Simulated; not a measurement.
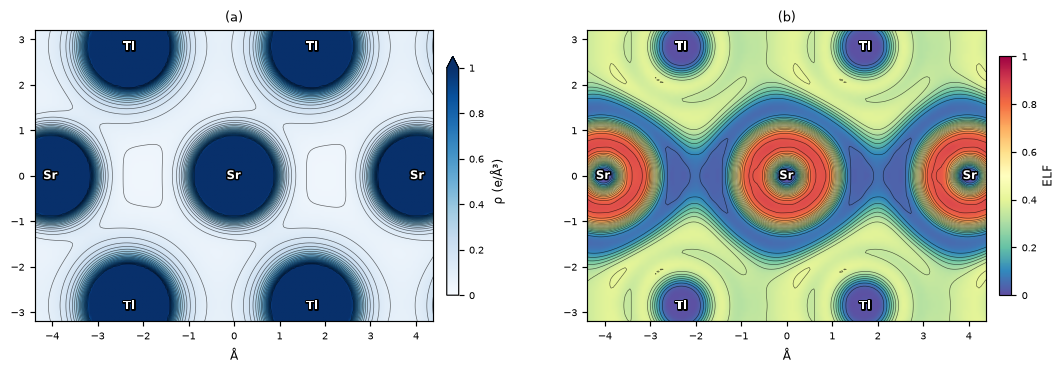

Figure. SrTl. (a) valence charge density (pseudo); (b) ELF on the (110) plane of the conventional cell.

Space group P4mm; changed on purpose from its base cell (atom 2 (Tl) moved by (-0.300, +0.000) A along y and z); not relaxed (largest force 0.6 eV/Å); computed without spin polarisation.

Level of theory: DFT r2SCAN, scalar-relativistic, plane waves, PAW.

Core electrons are frozen (PAW), and the valence fields are smoothed inside the atomic spheres.

The calculation's input:

```
crystal:
  lattice:
    - [4.032, 0.0, 0.0]
    - [0.0, 4.032, 0.0]
    - [0.0, 0.0, 4.032]
  atoms:
    - { symbol: Sr, position: [0.0, 0.0, 0.0] }
    - { symbol: Tl, position: [0.5, 0.4255952381, 0.5] }
basis:
  ecutwfc: 500
kpoints:
  mp_grid: { grid: [12, 12, 12] }
hamiltonian:
  xc: r2scan
scf:
  occupations: { method: gaussian, width: 0.15 }
output:
  forces: true
  stress: true
  eigenvalues: true
  write_density: true
  write_potential: true
  elf: true
  volumetric_format: npy
```

Run with:

```sh
dft run input.yaml --threads 1 --pin off --max-ram 2560MiB --backend cpu --events-out ev --progress --plain --runs-dir out
```

Below, planes, directions and counts refer to the conventional cell (a = 4.03 Å, b = 4.03 Å, c = 4.03 Å, α = 90.00°, β = 90.00°, γ = 90.00°).

What does the map show?

Answer.
- Atoms in the plane: Sr and Tl.
- Sr–Tl (3.33 Å): ρ is about 0.12 e/Å³ halfway; the ELF is about 0.20 at the midpoint and 0.05 at its lowest between the atoms; no localised pair shows between them.
- Sr–Tl (3.67 Å): the density is about 0.08 e/Å³ at the midpoint, with its minimum of 0.07 e/Å³ about 1.7 Å from Sr; the ELF is about 0.20 at the midpoint and 0.05 at its lowest between the atoms (no localised pair shows between them).
- Between the atoms the lowest density in this plane is 0.04 e/Å³.
- The features right at Sr lie inside the PAW spheres, where the map follows smoothed inner orbitals and isn't to be read closely.

Metal or insulator at this level of theory?

Answer. It is metallic or semimetallic at this level of theory: no gap opens.

Time and hardware: the r2SCAN single point behind this (2 atoms in its input) took 63 s (wall time) on one thread of Arm Neoverse V1, with a peak memory of 0.64 GiB. The host was shared, and the program was a development build.
